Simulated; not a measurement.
# C₂H₇NOSi: trial inputs and their diagnosis

Aim: try 3 inputs for C₂H₇NOSi as typed, read how each ends, and find what has to change.

Computed with an electronic-structure code, Gaussian basis. Level: the settings change from run to run.

## (1) The geometry

The geometry comes from an earlier relaxation with PBE0-D4 in a triple-zeta def2 set; it is a stationary point, not always the lowest conformer.

SMILES `NCC1O[SiH2]1`, 12 atoms, charge 0, spin multiplicity 1.

Atoms are counted from 1 here; the program's logs count them from 0.

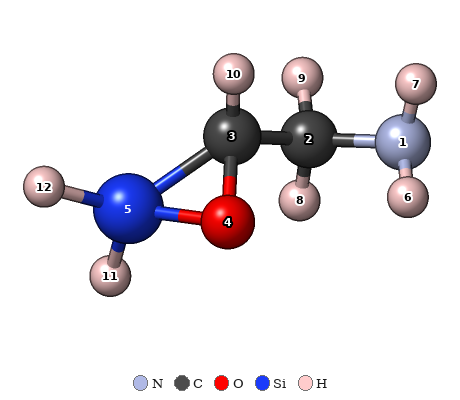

The structure; nitrogen light blue, carbon dark grey, oxygen red, silicon blue, hydrogen pink; atoms are numbered from 1 in the order of the file.

## (2) Try 1

The input, in.yaml:

```yaml
crystal:
  periodic: [false, false, false]
  atoms:
    - {symbol: N, position_ang: [-2.574736, -1.409303, 2.607971]}
    - {symbol: C, position_ang: [-0.168826, -1.558371, 1.295323]}
    - {symbol: C, position_ang: [0.716430, 0.895860, 0.163253]}
    - {symbol: O, position_ang: [-0.962181, 1.829238, -1.872580]}
    - {symbol: Si, position_ang: [1.909445, 1.275164, -3.022777]}
    - {symbol: H, position_ang: [-3.892759, -0.685057, 1.420982]}
    - {symbol: H, position_ang: [-2.451253, -0.203025, 4.090461]}
    - {symbol: H, position_ang: [-0.339447, -2.987351, -0.190631]}
    - {symbol: H, position_ang: [1.275258, -2.242309, 2.609573]}
    - {symbol: H, position_ang: [1.071261, 2.380801, 1.552849]}
    - {symbol: H, position_ang: [2.170775, -0.903102, -4.756180]}
    - {symbol: H, position_ang: [3.391538, 3.502950, -3.834180]}
basis:
  gaussian: {orbitals: cc-pVTZ, fitting: {mean_field: def2-universal-jkfit}, point_charges: [{charge: 2.00, position_ang: [4.421, 0.213, -0.627]}]}
total_charge: 1
magnetization: {spin_polarized: true, initial_magnetization: 1}
hamiltonian: {xc: {name: B3LYP5}}
scf: {lower_state_search: full}
output: {forces: true}
```

Launch:

```bash
dft run in.yaml --threads 4 --pin off --events-out ev --progress --plain --max-ram 10444MiB
```

The program printed:

```text
Functional definition: B3LYP5
  name "B3LYP5"
  cite "Stephens, Devlin, Chabalowski & Frisch, J. Phys. Chem. 98, 11623 (1994) doi:10.1021/j100096a001"
  cite "Becke, Phys. Rev. A 38, 3098 (1988) doi:10.1103/PhysRevA.38.3098"
  cite "Lee, Yang & Parr, Phys. Rev. B 37, 785 (1988) doi:10.1103/PhysRevB.37.785"
  cite "Vosko, Wilk & Nusair, Can. J. Phys. 58, 1200 (1980) doi:10.1139/p80-159"
  parameter a0 = 0.2
  parameter ax = 0.72
  parameter ac = 0.81
  exchange = (1 - a0 - ax)*slater_x + ax*b88_x + a0*exact_x
  correlation = (1 - ac)*vwn5_c + ac*lyp_c
558 factors; integrals over basis functions are off by at most 1.5e0 eV
mean field evaluation 1: about -13430.7882 eV, gradient 1.2e2 eV
mean field evaluation 2: about -13430.7904 eV, gradient 1.2e2 eV
mean field evaluation 4: about -13248.3298 eV, gradient 1.7e2 eV
mean field evaluation 8: about -13537.0755 eV, gradient 1.8e1 eV
mean field evaluation 16: about -13548.6904 eV, gradient 5.4e-1 eV
mean field evaluation 32: about -13530.4692 eV, gradient 3.0e1 eV
mean field evaluation 64: about -13548.4880 eV, gradient 1.1e-1 eV
mean field evaluation 96: about -13548.6875 eV, gradient 5.6e-1 eV
mean field evaluation 128: about -13548.7127 eV, gradient 2.5e-4 eV
mean field evaluation 160: about -13543.2833 eV, gradient 1.4e1 eV
mean field evaluation 192: about -13548.8542 eV, gradient 1.0e-4 eV
mean field evaluation 224: about -13548.3169 eV, gradient 1.1e-1 eV
mean field evaluation 256: about -13499.0661 eV, gradient 8.3e1 eV
mean field evaluation 288: about -13521.6762 eV, gradient 3.7e1 eV
mean field evaluation 320: about -13541.3543 eV, gradient 1.3e1 eV
mean field evaluation 352: about -13548.4624 eV, gradient 2.8e0 eV
mean field evaluation 384: about -13548.4977 eV, gradient 3.0e0 eV
mean field evaluation 416: about -13503.1582 eV, gradient 4.0e1 eV
mean field evaluation 448: about -13502.4988 eV, gradient 4.0e1 eV
mean field evaluation 480: about -13501.0851 eV, gradient 4.1e1 eV
mean field evaluation 512: about -13500.5254 eV, gradient 4.0e1 eV
mean field evaluation 544: about -13546.1902 eV, gradient 4.7e0 eV
mean field evaluation 576: about -13548.5167 eV, gradient 3.9e-3 eV
mean field evaluation 608: about -13520.2129 eV, gradient 5.4e1 eV
mean field evaluation 640: about -13548.1068 eV, gradient 2.1e-1 eV
mean field -13548.85415502 eV, -497.9112064540 hartree, gradient 3.2e-6 eV, S^2 5.495035; 26 other end points of the search recorded, 0 dependent functions left out
the calculation of the forces begins
reference -13548.85465658 eV, -497.9112248856 hartree; 24, 23 occupied and 228, 229 virtual orbitals, 558 factors
Total energy: -13548.85465658 eV, -497.9112248856 hartree
Atom 0 at    -2.574736    -1.409303     2.607971 Å, force    -0.346740     2.428429    -0.257160 eV/Å
Atom 1 at    -0.168826    -1.558371     1.295323 Å, force     0.706813    -1.564601    -0.124078 eV/Å
Atom 2 at     0.716430     0.895860     0.163253 Å, force     0.426190     0.723769     0.683910 eV/Å
Atom 3 at    -0.962181     1.829238    -1.872580 Å, force     0.891353    -0.265980     0.182885 eV/Å
Atom 4 at     1.909445     1.275164    -3.022777 Å, force     0.334735    -0.088864     0.879659 eV/Å
Atom 5 at    -3.892759    -0.685057     1.420982 Å, force     1.524952    -0.883877     1.614144 eV/Å
Atom 6 at    -2.451253    -0.203025     4.090461 Å, force    -0.333838    -1.509413    -1.827630 eV/Å
Atom 7 at    -0.339447    -2.987351    -0.190631 Å, force     0.063175     1.483710     1.596547 eV/Å
Atom 8 at     1.275258    -2.242309     2.609573 Å, force    -1.574127     0.703561    -1.269332 eV/Å
Atom 9 at     1.071261     2.380801     1.552849 Å, force    -0.369883    -1.394178    -1.341234 eV/Å
Atom 10 at     2.170775    -0.903102    -4.756180 Å, force    -0.128615     0.346111     0.217402 eV/Å
Atom 11 at     3.391538     3.502950    -3.834180 Å, force    -0.372295    -0.431328     0.112980 eV/Å
Dipole moment:    -0.842307    -0.449715    -0.048728 e Å
```

It took 55 s on 4 threads of AMD EPYC 9R45, shared host; peak memory 0.86 GiB.

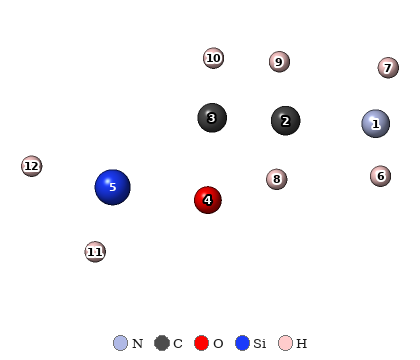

The geometry of this input.

What is wrong: It ended without an error, which proves nothing about the input. The coordinates are in bohr but typed as ångström. The shortest distance is 1.92 Å (N1–H7), against 1.01 Å in the relaxed molecule. It also asks for charge 1 and multiplicity 2, another species or state than the molecule above. Its energy is no property of the relaxed molecule. To mend it, take the coordinates from the file in ångström, and remove the point charge, and set charge and spin to those of the species named.

## (3) Try 2

The input, in.yaml:

```yaml
crystal:
  periodic: [false, false, false]
  atoms:
    - {symbol: N, position_ang: [-1.362491, -0.745771, 1.380079]}
    - {symbol: C, position_ang: [-0.089339, -0.824654, 0.685455]}
    - {symbol: C, position_ang: [0.379118, 0.474069, 0.086390]}
    - {symbol: O, position_ang: [-0.509164, 0.967991, -0.990926]}
    - {symbol: Si, position_ang: [1.010434, 0.674788, -1.599584]}
    - {symbol: H, position_ang: [-2.059959, -0.362517, 0.751951]}
    - {symbol: H, position_ang: [-1.297147, -0.107436, 2.164578]}
    - {symbol: H, position_ang: [-0.179628, -1.580838, -0.100877]}
    - {symbol: H, position_ang: [0.674837, -1.186578, 1.380926]}
    - {symbol: H, position_ang: [0.566887, 1.259865, 0.821732]}
    - {symbol: H, position_ang: [1.148724, -0.477901, -2.516861]}
    - {symbol: H, position_ang: [1.794724, 1.853680, -2.028960]}
basis:
  gaussian: {orbitals: "6-311G**"}
hamiltonian: {xc: {name: revPBE0}}
accuracy: high
output: {forces: true}
```

The command is unchanged.

The program printed:

```text
Error: <dir> can't be read: No such file or directory (os error 2)
```

Wall time 0.05 s (4 threads of AMD EPYC 9R45, shared host).

What is wrong: The run ended at the input check. It says: «<dir> can't be read: No such file or directory (os error 2)» The basis set isn't in the library under that name. The cure: name a listed orbital basis.

## (4) Try 3

The input, in.yaml:

```yaml
crystal:
  periodic: [false, false, false]
  atoms:
    - {symbol: N, position_ang: [-1.362491, -0.745771, 1.380079]}
    - {symbol: C, position_ang: [-0.089339, -0.824654, 0.685455]}
    - {symbol: C, position_ang: [0.379118, 0.474069, 0.086390]}
    - {symbol: O, position_ang: [-0.509164, 0.967991, -0.990926]}
    - {symbol: Si, position_ang: [1.010434, 0.674788, -1.599584]}
    - {symbol: H, position_ang: [-2.059959, -0.362517, 0.751951]}
    - {symbol: H, position_ang: [-1.297147, -0.107436, 2.164578]}
    - {symbol: H, position_ang: [-0.179628, -1.580838, -0.100877]}
    - {symbol: H, position_ang: [0.674837, -1.186578, 1.380926]}
    - {symbol: H, position_ang: [0.566887, 1.259865, 0.821732]}
    - {symbol: H, position_ang: [1.148724, -0.477901, -2.516861]}
    - {symbol: H, position_ang: [1.794724, 1.853680, -2.028960]}
basis:
  gaussian: {orbitals: "6-311G**"}
hamiltonian: {xc: {name: B3LYP}}
output: {forces: true}
```

Launched as before.

The program printed:

```text
Error: <dir> can't be read: No such file or directory (os error 2)
```

Run time: 0.05 s. Hardware: 4 threads of AMD EPYC 9R45, shared host.

**Diagnosis.** The program refused the input before any cycle. Its message: «<dir> can't be read: No such file or directory (os error 2)» The program finds no basis under the name given. Fix: name a listed orbital basis.

## (5) How the tries ended

```tsv
try	level	ended	cause	time
1	B3LYP5/cc-pVTZ	converged	the coordinates are in bohr but typed as ångström	55 s
2	revPBE0/6-311G**	refused	the basis set isn't in the library under that name	0.05 s
3	B3LYP/6-311G**	refused	the program finds no basis under the name given	0.05 s
```

1 converged, 2 refused. A refusal costs next to no computing time. The dangerous case is the input that converges on a wrong geometry, charge, spin, basis or grid: often only a look at the input shows it.
